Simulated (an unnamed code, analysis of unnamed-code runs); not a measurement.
# V_H (+1) in a 72-atom cell of MgH2 (P4_2/mnm), part 2 of 2

How does the lattice of MgH2 (P4_2/mnm) respond to V_H at charge +1, and which states lie at the filling edge? The model is a cell of 72 host atoms with 1 H taken out.

unnamed code; plane-wave PAW DFT, PBEsol; relaxation and single points of a defect supercell at fixed charge in a uniform background.

So far: Set-up; Relaxing the atoms, PBEsol.

### 3. Single point on the relaxed structure

Level of this step: plane-wave PAW DFT, PBEsol; single point of a charged defect supercell on the structure relaxed with PBEsol (unnamed code).

This run also reports how far each state near the gap is spread.

Contents of qp1.point/input.yaml:

```yaml
crystal:
  checkpoint: "../qp1.relax_smeared.run"
  host: checkpoint
total_charge: 1
basis:
  ecutwfc: 420
  xc_grid: 2
hamiltonian:
  xc: pbesol
kpoints:
  mp_grid: { grid: [1, 1, 1] }
scf:
  occupations: { method: fermi_dirac, width: 0.01 }
  max_iter: 60
output:
  forces: true
  eigenvalues: true
  charged_corrections:
    epsilon: [4.16, 4.16, 4.21]
    static_epsilon: [11.89, 11.89, 8.5]
    defect_position: [0.402228, 0.597772, 0.5]
  eigenstates: { localisation: true }
  populations: true
  band_densities: [{ bands: [v1, v1] }, { bands: [c1, c1] }]
  write_density: true
  write_potential: true
  volumetric_format: npy
checkpoint:
  read: "../qp1.relax_smeared.run"
  write: "../qp1.point.run"
  compress: false
  write_wavefunctions: false
  write_every: 100000
```

On the command line:

```
dft run input.yaml --threads 4 --pin off --max-ram 7536MiB --backend cpu --events-out ev --progress --plain --runs-dir out
```

Numbers of over 12 decimals in the logs are rounded to 6 here.

The program printed:

```text
[...]
crystal.checkpoint: the structure is that of <dir>, a `relax` run, at its step 5: its result, under pbesol at a charge of 1 e; 71 atoms read, 0 with a starting moment; crystal.structure_sha256 for this input is
[...]
Crystal: 71 atoms, lattice volume = 723.489 Å³
Basis set: ecut = 420 eV, 14111 PW (Γ), exchange–correlation on 120×120×128 points (8 copies of the dense FFT grid, shifted against one another)
Bands: 214, of which v1, the nominal top of the filled ones, is band 143 counted from 1 (142 counted from 0)
Symmetry: 1 space group operations
[...]
k-points: 1
[...]
SCF iter   1: F=—  HF=-46639.883896 eV  |F-HF|=—  |Δ(HF+E_count)|=         —  Δρ=4.55e-7  dr2=2.49e-9  ethr=2.76e-12  ⟨swp⟩=4.0  Hψ=500  notcnv=0
[...]
SCF iter   2: F=-46639.883896 eV  HF=-46639.883896 eV  |F-HF|=1.16e-9  |Δ(HF+E_count)|=   1.42e-9  Δρ=3.01e-7  dr2=1.17e-9  ethr=1.00e-12  ⟨swp⟩=6.0  Hψ=711  notcnv=0
SCF 1 converged in 2 iterations: F = -46639.883896 eV  dr2 = 1.17e-9
[...]
SCF converged after 2 iterations
Free energy (F): -46639.883896 eV
[...]
Internal energy: -46639.883896 eV  (E = F + TS)
E sigma→0 (E₀):  -46639.883896 eV
Fermi energy:    3.508477 eV
[...]
--- Forces (eV/Å), atoms counted from 1 ---
  atom   1  Mg     0.00042140    -0.00150439    -0.00098515
  atom   2  Mg     0.00228414    -0.00253773     0.00021234
  [... 22 atoms left out ...]
  atom  25  Mg     0.00463719    -0.00584227     0.00034987
  [... 1 atom left out ...]
  atom  27  H     -0.00008008    -0.00099060     0.00061745
  atom  28  H      0.00156087    -0.00029409     0.00136447
  [... 3 atoms left out ...]
  atom  32  H      0.00008315    -0.00265828    -0.00153098
  [... 1 atom left out ...]
  atom  34  H      0.00041012     0.00078633    -0.00039050
  [... 12 atoms left out ...]
  atom  47  H     -0.00215011     0.00286574     0.00118123
  [... 13 atoms left out ...]
  atom  61  Mg    -0.00007504     0.00067487    -0.00435511
  [... 2 atoms left out ...]
  atom  64  H      0.00172598    -0.00168743    -0.00191779
  [... 2 atoms left out ...]
  atom  67  Mg     0.00110079    -0.00148053     0.00494555
  [... 2 atoms left out ...]
  atom  70  H      0.00068481    -0.00129842     0.00184488
  [... 1 atom left out ...]
  max |Σ_I F_I| component: 2.46e-5 eV/Å
[...]
F Makov-Payne    = n/a  (the rows are of the electrons' constant alone; dft place-levels tells what screens the charge)
[...]
--- Band table (eV) ---
[...]
--- Löwdin populations: 71 sites ---
  site symbol       q [e]
     0     Mg      8.5628
     1     Mg      8.5599
  [... 22 atoms left out ...]
    24     Mg      8.5790
  [... 1 atom left out ...]
    26      H      1.6679
    27      H      1.6679
  [... 3 atoms left out ...]
    31      H      1.6679
  [... 1 atom left out ...]
    33      H      1.6678
  [... 12 atoms left out ...]
    46      H      1.6502
  [... 13 atoms left out ...]
    60     Mg      8.5839
  [... 2 atoms left out ...]
    63      H      1.6640
  [... 2 atoms left out ...]
    66     Mg      8.5839
  [... 2 atoms left out ...]
    69      H      1.6640
  [... 1 atom left out ...]
  spilling = 0.006686 (of n_electrons = 286.000000)
--- Band densities, each state counted as filled ---
  window                                       electrons  max residual (eV)  cut levels
  bands: [v1, v1]                               2.000000             1.5e-9           0
  bands: [c1, c1]                               2.000000             4.0e-5           0
```

Run time: 1.8 s. Hardware: 4 threads of Intel Xeon Platinum 8488C (Sapphire Rapids), shared host; peak memory 0.78 GiB.

States next to the filling edge at the first k-point, on the run's own zero (eigenstates.tsv). The participation number counts the atoms that a state is spread over, of 71; bands count from 0.

```tsv
spin	band	energy (eV)	occupation	participation	largest share on	share
both	137	1.564	2.00	19.9	H22	0.09
both	138	1.583	2.00	16.6	H3	0.14
both	139	1.617	2.00	17.4	H32	0.08
both	140	1.643	2.00	17.6	H63	0.10
both	141	1.663	2.00	17.8	H59	0.08
both	142	1.665	2.00	20.6	H71	0.08
both	143	5.345	0.00	21.0	Mg67	0.10
both	144	6.434	0.00	58.3	H47	0.02
both	145	6.908	0.00	34.8	H29	0.06
both	146	6.957	0.00	51.7	H39	0.03
both	147	6.963	0.00	51.9	Mg48	0.03
```

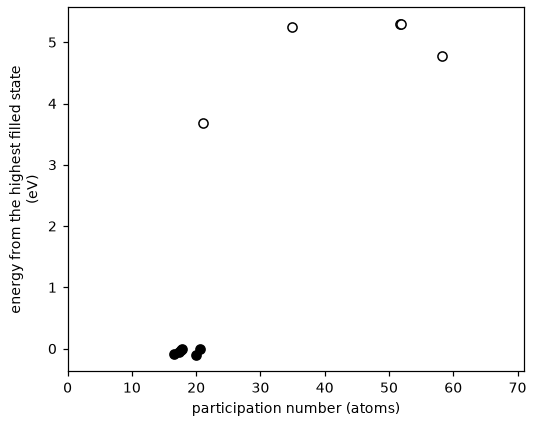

States next to the filling edge at the first k-point: energy against spread. Filled marks are occupied, open marks empty.

Under PBEsol at the zone centre alone, the highest filled state is spread over 21 of 71 atoms, and the lowest empty one, 3.68 eV above it, is spread over 21 of 71 atoms.

Löwdin populations of the atoms near the centre, and their excess over far atoms of the same element, which can also hold differences between inequivalent host sites (the log counts sites from 0):

```tsv
atom	distance from the centre (Å)	electrons	excess
Mg25	2.21	8.579	0.021
Mg67	2.22	8.584	0.026
Mg61	2.22	8.584	0.026
H47	2.39	1.650	-0.023
H34	2.64	1.668	-0.005
H27	2.64	1.668	-0.005
H28	2.64	1.668	-0.005
H32	2.64	1.668	-0.005
```

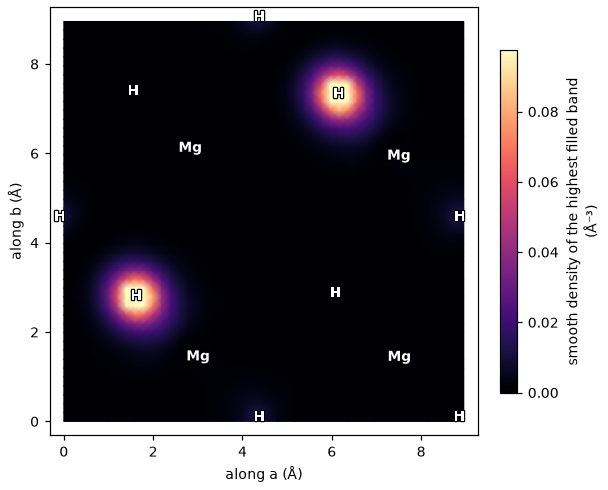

Smooth density of the highest filled band in the ab plane at fractional z = 0.500, through the centre, with atoms of Mg and H within 0.45 Å of it.

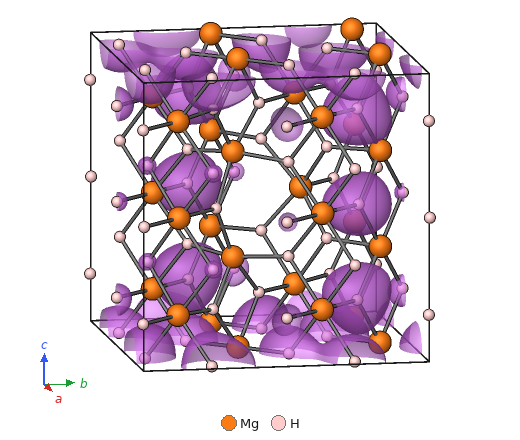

Surface of smooth density of the highest filled band = 0.0071 Å⁻³, which holds about 70 % of the integral of its size. Bonds to atoms that aren't drawn are left out.

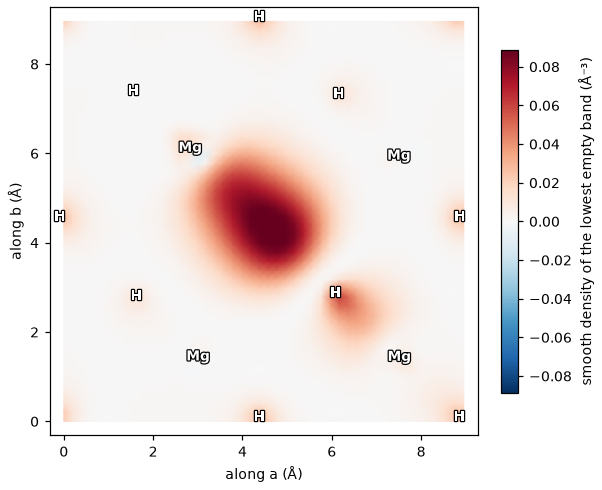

Smooth density of the lowest empty band in the ab plane at fractional z = 0.500, through the centre, with atoms of Mg and H within 0.45 Å of it.

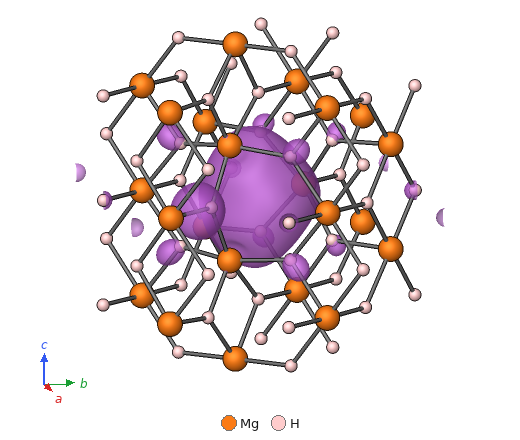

Surface of smooth density of the lowest empty band = 0.015 Å⁻³, which holds about 50 % of the integral of its size. Atoms within 5.5 Å of the centre are drawn.

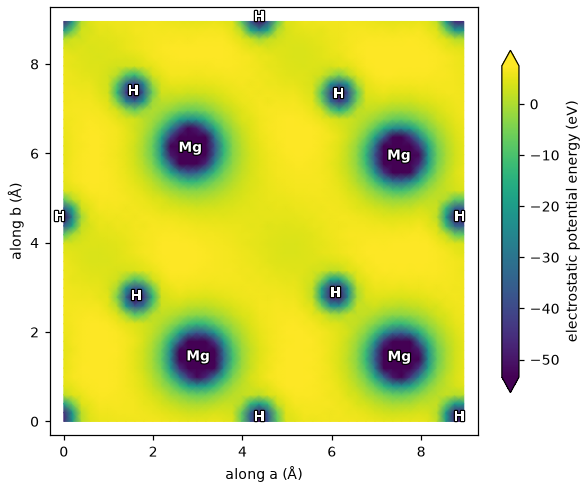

Electrostatic potential energy in the ab plane at fractional z = 0.500, through the centre, with atoms of Mg and H within 0.45 Å of it. With pseudopotentials it is smooth inside the atoms' cores, unlike the true potential.

From the caveats of place-levels on the PBEsol run of this state at the zone centre alone, each cut to its opening words:

- charge +1: its only k-point is the zone centre, where a defect's energies can be off by tenths of an eV or more
- charge +1: its displacements don't fall off away from the defect: farther atoms stand 0.051 Å off the host's places

### 4. Summary of results

* charge: +1
* total moment: none, the run has no spin polarisation
* energy gained in the first finished relaxation of this state as set up: 1.21 eV, from the randomly displaced start
* largest displacement from the ideal sites: 0.28 Å
* atoms nearest to the centre: Mg 2.21, Mg 2.22, Mg 2.22, H 2.39, H 2.64, H 2.64, H 2.64, H 2.64, H 2.67, H 2.67, H 2.67, H 2.67 Å
* correction by place-levels, image charge and alignment (PBEsol): 0.18 eV
* highest filled state at the first k-point: spread over 21 of 71 atoms
* lowest empty state at the first k-point: 3.68 eV above it, spread over 21 of 71 atoms

What this shows: At charge +1 the cell relaxes by 1.21 eV from its start (a figure that depends in part on that start) in its first finished relaxation; after the last one (PBEsol) atoms stand up to 0.28 Å from the ideal sites; at the first k-point the highest filled state is spread over 21 of 71 atoms and the lowest empty one lies 3.68 eV above it. place-levels (PBEsol) holds charge +1 at 0 μB, and puts (+1/0) at 2.51 eV above the valence top, with a gap of 3.47 eV. The energy fell by 1.209 eV from the randomly displaced start; against the sites as typed, Mg25 ends farthest off, by 0.28 Å, once the mean shift is taken out. Against a neutral run at the same places, place-levels reads the difference in charge as narrow (1.37 Å where it is widest against the cell, wide from 1.55 Å); the carrier so read can be that of either run. Keep in mind: sampling at the zone centre alone can move energies of charged and open-shell states by tenths of an eV or more in cells of this size; the images are only 9.0 Å apart; PBEsol makes the gap too small and tends to spread out bound carriers.

[Logs are printed without paths, hosts, clocks, repeated set-up lines and the standing remarks that a program may print on its own settings, such as how far it seeks lower states.]

[Hosts, paths, dates, database ids (printed as entryN), source tags and the programs' standing remarks are cut or masked in the printed files.]

[A defect's name tells the site on which it was built; relaxed atoms can leave that site.]

[For some hosts the program warned that the k-mesh of the response run may be too coarse for force constants and the static dielectric constant; such warnings are not shown here.]
